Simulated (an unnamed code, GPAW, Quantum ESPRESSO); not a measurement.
# The valence band of ZrO2 as photoemission sees it, part 8 of 9

Wanted: projected DOS of ZrO2, weighted into photoemission and X-ray emission spectra, at several levels of theory.

What experiments report for this system:
- Band energy, valence band maximum below the Fermi level, linear extrapolation of XPS valence band edge: 1.53 eV (XPS valence band; pure t-ZrO2 powder with surface defects; linear extrapolation of XPS edge; defective, non-stoichiometric surface; Fermi level position depends on defects and charge compensation). “Insights Into the Sunlight-Driven Water Oxidation by Ce and Er-Doped ZrO2”, 2018, pmc:6113700.

unnamed code, Quantum ESPRESSO 7.5 and GPAW 26.7.0; DFT, PBE, plane-wave PAW, default files, scalar-relativistic (the session's first sound run).

So far, gap on the path (eV): step 2 (self-consistent run, DOS and bands, PBE) 4.01; step 3 (with spin–orbit coupling, PBE spin-orbit) 4.01; step 4 (with PBEsol) 3.95; step 9 (Quantum ESPRESSO: bands) 4.02.

## 10. GPAW, plane waves

This step: DFT, PBE, PAW datasets of GPAW, plane waves, scalar-relativistic (GPAW 26.7.0).

GPAW, with its own PAW datasets and plane waves, is a further check on the main run's cell.

File run.py:

```python
import json
import numpy as np
from ase import Atoms
from ase.parallel import paropen
from gpaw import GPAW, PW, FermiDirac, Mixer, MixerDif, setup_paths

atoms = Atoms(['Zr', 'Zr', 'O', 'O', 'O', 'O'],
              cell=[[3.5961, 0.0, 0.0], [0.0, 3.5961, 0.0], [0.0, 0.0, 5.177]],
              scaled_positions=[[0.5, 0.5, 0.5], [0.0, 0.0, 0.0], [0.5, 0.0, 0.797], [0.5, 0.0, 0.297], [0.0, 0.5, 0.703], [0.0, 0.5, 0.203]],
              pbc=(True, True, True))
params = dict(mode=PW(500),
              xc='PBE',
              kpts={'size': (8, 8, 6), 'gamma': True},
              occupations=FermiDirac(0.02),
              nbands=-16,
              maxiter=200,
              txt='gs.txt')
atoms.calc = calc = GPAW(**params)
atoms.get_potential_energy()
ef = calc.get_fermi_level()
nk, ns = len(calc.get_ibz_k_points()), calc.get_number_of_spins()
out = dict(free=atoms.get_potential_energy(force_consistent=True), ef=ef, nel=calc.get_number_of_electrons(), cell=atoms.cell[:], frac=atoms.get_scaled_positions(wrap=False),
           eig=[[calc.get_eigenvalues(k, s) for k in range(nk)] for s in range(ns)], forces=atoms.get_forces(apply_constraint=False))
dense = calc.fixed_density(kpts={'size': (10, 10, 8), 'gamma': True}, txt='dos.txt')
out['eig_dense'] = [[dense.get_eigenvalues(k, s) for k in range(len(dense.get_ibz_k_points()))] for s in range(ns)]
dos = dense.dos(shift_fermi_level=False)
e = ef + np.arange(-36, 12, 0.05)
out['e'], out['dos'] = e - ef, dos.raw_dos(e, width=0.1)
kpts = [[0.0, 0.0, 0.0], [0.0, 0.05, 0.0], [0.0, 0.1, 0.0], [0.0, 0.15, 0.0], ..., [0.5, 0.5, 0.5]]  # list cut here
bands = calc.fixed_density(kpts=kpts, symmetry='off', txt='bands.txt', convergence={'bands': -4})
out['band_e'] = [[bands.get_eigenvalues(k, s) for k in range(len(kpts))] for s in range(ns)]
with paropen('out.json', 'w') as f:
    json.dump(out, f, default=lambda a: a.tolist())
```

Run with:

```sh
OMP_NUM_THREADS=1 mpirun -n 4 gpaw python run.py > run.log
```

Numbers of over 12 decimals in the logs are rounded to 6 here.

Output:

```text
__  _  _
 | _ |_)|_||  |
 |__||  | ||/\| - 26.7.0

units:  Angstrom and eV
cores:  4
OpenMP: True

Versions:

Paths:

Git-hashes:

OMP_NUM_THREADS: 1

Environment variables:
  GPAW_CPUPY:          False
  GPAW_DEBUG:          False
  GPAW_MPI_BACKEND:    cgpaw
  GPAW_MPI_OPTIONS:    None
  GPAW_NO_C_EXTENSION: False
  GPAW_NO_GPU_MPI:     False
  GPAW_TRACE:          False
  GPAW_USE_GPUS:       False

Input parameters:
  mode=PW(ecut=500.0),
  kpts=MonkhorstPack(size=(8, 8, 6), gamma=True),
  maxiter=200,
  nbands=-16,
  occupations=Occupations(name='fermi-dirac', width=0.02, fixmagmom=False),
  xc=XC(name='PBE')

Diagonalizing LCAO Hamiltonian
Converting LCAO to pw mode
   .--------.
  /|        |
 * |        |
 |O| O      |
 | |   Zr   |
 | |        |
 |O.-O------.
 |/        /
 Zr-------*

Atoms  # Å, Bohr magnetons
|   | symbol |        x |        y |        z |    initial magnetic moments |
|---|--------|----------|----------|----------|-----------------------------|
| 0 |     Zr | 1.798050 | 1.798050 | 2.588500 | ( 0.0000,  0.0000,  0.0000) |
| 1 |     Zr | 0.000000 | 0.000000 | 0.000000 | ( 0.0000,  0.0000,  0.0000) |
| 2 |      O | 1.798050 | 0.000000 | 4.126069 | ( 0.0000,  0.0000,  0.0000) |
| 3 |      O | 1.798050 | 0.000000 | 1.537569 | ( 0.0000,  0.0000,  0.0000) |
| 4 |      O | 0.000000 | 1.798050 | 3.639431 | ( 0.0000,  0.0000,  0.0000) |
| 5 |      O | 0.000000 | 1.798050 | 1.050931 | ( 0.0000,  0.0000,  0.0000) |

Unit cell  # Å
| periodic |        x |        y |        z |  lengths |    angles |
|----------|----------|----------|----------|----------|-----------|
|      yes | 3.596100 | 0.000000 | 0.000000 | 3.596100 | 90.000000 |
|      yes | 0.000000 | 3.596100 | 0.000000 | 3.596100 | 90.000000 |
|      yes | 0.000000 | 0.000000 | 5.177000 | 5.177000 | 90.000000 |

Number of symmetries: 8
Symmetry operations  # r_c * U_cc + t_c -> r_c
|   | kind |            matrix            |
|---|------|------------------------------|
| 0 |  E   |  1, 0, 0,  0, 1, 0,  0, 0, 1 |
| 1 |  σ   |  1, 0, 0,  0,-1, 0,  0, 0, 1 |
| 2 |  C2  |  0, 1, 0,  1, 0, 0,  0, 0,-1 |
| 3 |  S4  |  0, 1, 0, -1, 0, 0,  0, 0,-1 |
| 4 |  S4  |  0,-1, 0,  1, 0, 0,  0, 0,-1 |
| 5 |  C2  |  0,-1, 0, -1, 0, 0,  0, 0,-1 |
| 6 |  σ   | -1, 0, 0,  0, 1, 0,  0, 0, 1 |
| 7 |  C2  | -1, 0, 0,  0,-1, 0,  0, 0, 1 |

BZ-sampling:
  Number of BZ points: 384
  Number of IBZ points: 60

  Monkhorst-Pack size: [8, 8, 6]
  Monkhorst-Pack shift: [0.0625, 0.0625, 0.083333]

K-points  # in reciprocal-cell coordinates
|     |                                coordinates |     weight |
|-----|--------------------------------------------|------------|
|   0 | (  0.00000000,   0.00000000,   0.00000000) | 0.00260417 |
|   1 | (  0.00000000,   0.00000000,   0.16666667) | 0.00520833 |
|   2 | (  0.00000000,   0.00000000,   0.33333333) | 0.00520833 |
|   3 | (  0.00000000,   0.00000000,   0.50000000) | 0.00260417 |
|   4 | (  0.12500000,   0.00000000,   0.00000000) | 0.01041667 |
|   5 | (  0.12500000,   0.00000000,   0.16666667) | 0.02083333 |
|   6 | (  0.12500000,   0.00000000,   0.33333333) | 0.02083333 |
|   7 | (  0.12500000,   0.00000000,   0.50000000) | 0.01041667 |
|   8 | (  0.12500000,   0.12500000,   0.00000000) | 0.01041667 |
|   9 | (  0.12500000,   0.12500000,   0.16666667) | 0.02083333 |
| ... |                                            |            |
|  59 | (  0.50000000,   0.50000000,   0.50000000) | 0.00260417 |

Plane wave coefficients: 1731
Cutoff: 500.0 eV

Spin-components: 1 (collinear spins)
Bands:           40
Projectors:      32
Spin-degeneracy: 2
Datatype:        complex128

  Storage: CPU
  Wave functions: 65_856_000 bytes (16_464_000 per core)
  Projectors: 42_806_400 bytes (10_701_600 per core)

Parallelization:
  kpt:    4
  domain: 1
  band:   1

Density:
  Valence electrons: 48.0
  Components: 1
  Grid points: [20 20 27]
  Charge: 0.0  # |e|

Potential:
  Grid points: [20 20 27]

species:
  Zr:
    name:    Zirconium
    Z:       40.0
    valence: 12
    core:    28
    charge:  0.0  # [|e|]
    file:    Zr.PBE.gz
    compensation charges:
      type: gauss
      rc: 0.40  # [Å]
      lmax: 2
    cutoffs:
      filter: 2.39  # [Å]
      core: 1.59  # [Å]
    projectors
    | kind |    occ | energy [eV] | rcut [Å] |
    |------|--------|-------------|----------|
    |   4s |  2.000 |     -54.478 |    1.323 |
    |   5s |  2.000 |      -4.438 |    1.323 |
    |   4p |  6.000 |     -32.467 |    1.334 |
    |   5p |  0.000 |      -1.470 |    1.334 |
    |   4d |  2.000 |      -3.600 |    1.244 |
    |    d |        |      23.611 |    1.244 |

    Using partial waves for Zr as LCAO basis

  O:
    name:    Oxygen
    Z:       8.0
    valence: 6
    core:    2
    charge:  0.0  # [|e|]
    file:    O.PBE.gz
    compensation charges:
      type: gauss
      rc: 0.21  # [Å]
      lmax: 2
    cutoffs:
      filter: 1.17  # [Å]
      core: 0.83  # [Å]
    projectors
    | kind |    occ | energy [eV] | rcut [Å] |
    |------|--------|-------------|----------|
    |   2s |  2.000 |     -23.961 |    0.688 |
    |   2p |  4.000 |      -9.029 |    0.598 |
    |    s |        |       3.251 |    0.688 |
    |    p |        |      18.182 |    0.598 |
    |    d |        |       0.000 |    0.619 |

    Using partial waves for O as LCAO basis

Reference energy: -203950.551675  # eV

eigensolver:
  PPCG
  Converge bands: occupied
  niter=2

density mixing:
  MSR1-Mixer
  Pratt-step length: 0.05
  Maximum mixing coefficient: 0.75
  Old densities: 10
  SVD Regularization: 0.005
  Good broyden scale: 1.0
  Trust region scale: 1.0
  Backstep threshold: 4.0
  History deletion threshold: 6.0
  Fourier metric: weight=20.0, sigma=0.015

occupation numbers:
  Fermi-Dirac:
    width: 0.0200  # eV

poisson solver:
  ecut: 4000.0  # eV

xc functional:
  name: PBE with 2 nearest neighbor stencil

convergence criteria:
- Maximum [total energy] change in last 3 cyles: 0.0005 eV / valence electron
- Maximum integral of absolute [dens]ity change: 0.0001 electrons / valence electron
- Maximum integral of absolute [eigenst]ate change: 4e-08 eV^2 / valence electron
maximum number of iterations: 200

SCF iterations
|iter     |      energy | eigst |  dens |
|---------|-------------|-------|-------|
|iter:   1|  -61.944925 | +0.17 |       |
|iter:   2|  -59.817065 | -1.39 | -0.81 |
|iter:   3|  -54.466627 | -0.41 | -0.87 |
|iter:   4|  -54.453650 | -2.25 | -1.47 |
|iter:   5|  -54.468883c| -2.60 | -1.70 |
|iter:   6|  -54.467360c| -3.90 | -2.66 |
|iter:   7|  -54.467436c| -5.37 | -3.24 |
|iter:   8|  -54.467454c| -5.95 | -3.63 |
|iter:   9|  -54.467452c| -6.59 | -4.08c|
|iter:  10|  -54.467452c| -8.22c| -4.72c|

Converged in 10 steps
Energy contributions relative to reference atoms: (reference = -203950.551675)

Energy contributions:
  Kinetic:          41.849449
  Coulomb:         -47.855602
  Zero:              0.412937
  External:          0.000000
  Xc:              -48.874236
  Entropy:          -0.000000
  Spinorbit:         0.000000
  ----------------------------
  Free energy:     -54.467452
  Extrapolated:    -54.467452

dipole moment: (-33.357847, -33.357847, -18.920484)  # |e|*Ang

Fermi level: 8.444
Eigenvalues  # (at kpt = [0.000, 0.000, 0.000])
| band index |      eig [eV] | occ [0-2] |
|------------|---------------|-----------|
|          0 |       -40.065 |     2.000 |
|        ... |               |           |
|         16 |         4.917 |     2.000 |
|         17 |         4.917 |     2.000 |
|         18 |         6.106 |     2.000 |
|         19 |         6.106 |     2.000 |
|         20 |         6.851 |     2.000 |
|         21 |         7.253 |     2.000 |
|         22 |         7.253 |     2.000 |
|         23 |         7.266 |     2.000 |
|         24 |        11.393 |     0.000 |
|         25 |        11.919 |     0.000 |
|         26 |        12.504 |     0.000 |
|         27 |        12.651 |     0.000 |
|         28 |        13.980 |     0.000 |
|         29 |        14.328 |     0.000 |
|         30 |        15.373 |     0.000 |
|         31 |        15.373 |     0.000 |
|        ... |               |           |
|         39 |        24.836 |     0.000 |

Gap: 4.016 eV
Transition (v -> c):
  (s=0, k=20, n=23, [0.25, 0.25, 0.00]) -> (s=0, k=0, n=24, [0.00, 0.00, 0.00])
Direct/indirect transitions are different
Direct gap: 4.127 eV
Transition at: (s=0, k=0, n=23, [0.00, 0.00, 0.00])

Forces  # eV/Ang
|       x |       y |        z |
|---------|---------|----------|
| 0.00000 | 0.00000 |  0.00000 |  # Zr   0
| 0.00000 | 0.00000 |  0.00000 |  # Zr   1
| 0.00000 | 0.00000 |  0.08484 |  # O    2
| 0.00000 | 0.00000 |  0.08098 |  # O    3
| 0.00000 | 0.00000 | -0.08098 |  # O    4
| 0.00000 | 0.00000 | -0.08484 |  # O    5

  Forces:  0.123  #

Max RSS: 330.387  # MiB
```

This step gave:

| Property | Result |
| --- | --- |
| free energy | -54.4675 eV |
| Fermi energy | 8.444 eV |
| gap on the path | 4.012 eV |
| least direct gap on the path | 4.127 eV |
| valence top on path | 0 eV |
| gap from the DOS mesh | 4.012 eV |

The electronic bands at the labelled points (eV, zero at the valence-band maximum; v1 is the highest filled band, c1 the lowest empty one):

| point | v4 | v3 | v2 | v1 | c1 | c2 | c3 | c4 |
| --- | --- | --- | --- | --- | --- | --- | --- | --- |
| Γ | -0.53 | -0.13 | -0.13 | -0.12 | 4.01 | 4.54 | 5.12 | 5.27 |
| X | -1.43 | -1.43 | -0.11 | -0.11 | 4.43 | 4.43 | 5.38 | 5.38 |
| M | -0.84 | -0.84 | -0.28 | -0.28 | 5.13 | 5.13 | 5.33 | 5.33 |
| Γ | -0.53 | -0.13 | -0.13 | -0.12 | 4.01 | 4.54 | 5.12 | 5.27 |
| Z | -0.49 | -0.49 | -0.03 | -0.03 | 4.58 | 4.58 | 5.16 | 5.16 |
| R | -1.28 | -1.28 | -0.90 | -0.90 | 4.55 | 4.55 | 4.82 | 4.82 |
| A | -1.37 | -1.37 | -0.03 | -0.03 | 5.17 | 5.17 | 5.58 | 5.58 |
| Z | -0.49 | -0.49 | -0.03 | -0.03 | 4.58 | 4.58 | 5.16 | 5.16 |
| jump to X | -1.43 | -1.43 | -0.11 | -0.11 | 4.43 | 4.43 | 5.38 | 5.38 |
| R | -1.28 | -1.28 | -0.90 | -0.90 | 4.55 | 4.55 | 4.82 | 4.82 |
| jump to M | -0.84 | -0.84 | -0.28 | -0.28 | 5.13 | 5.13 | 5.33 | 5.33 |
| A | -1.37 | -1.37 | -0.03 | -0.03 | 5.17 | 5.17 | 5.58 | 5.58 |

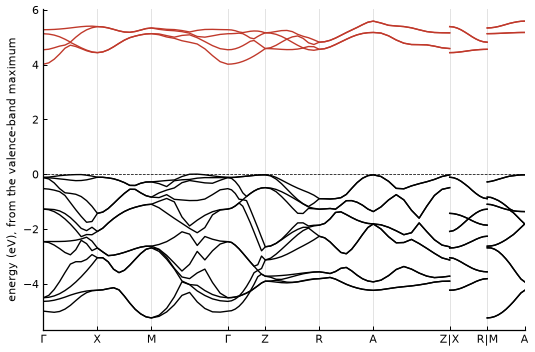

Electronic bands along the path; lines of filled and empty bands in two colours.

The DOS has structure finer than the step of the table below, so its rows give means over 2 eV, whole bins alone (the curve runs from -18.8 to 7.91 eV). Peaks (eV: height): -15.8: 12.2, -4.1: 7.94, -3.4: 6.73, -0.9: 7.86, -0.3: 6.83, 5.2: 11.5, 6.5: 5.81.

DOS against E, zero at the valence-band maximum; means over each step:

| E (eV) | DOS (states/eV/cell) |
| --- | --- |
| -16 | 3.86 |
| -14 | 0 |
| -12 | 0 |
| -10 | 0 |
| -8 | 0 |
| -6 | 0.0505 |
| -4 | 4.35 |
| -2 | 4.48 |
| 0 | 3.12 |
| 2 | 0 |
| 4 | 2.03 |
| 6 | 3.34 |

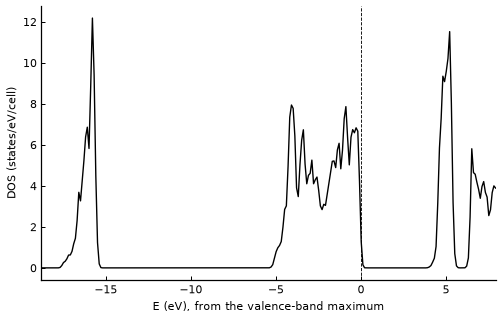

DOS against E.

[end of part 8 of 9]

[Logs are printed without paths, hosts, clocks, repeated set-up lines and the standing remarks that a program may print on its own settings, such as how far it seeks lower states.]

[Hosts, paths, dates, database ids (printed as entryN), source tags and the programs' standing remarks are cut or masked in the printed files.]

[Maps of the electrostatic potential energy from the unnamed code leave out the sawtooth potential of an applied field or a dipole correction, so their vacuum need not be flat; work functions include it.]

[Peak lists hold at most the 14 tallest peaks of each spectrum; further lines can be left out.]
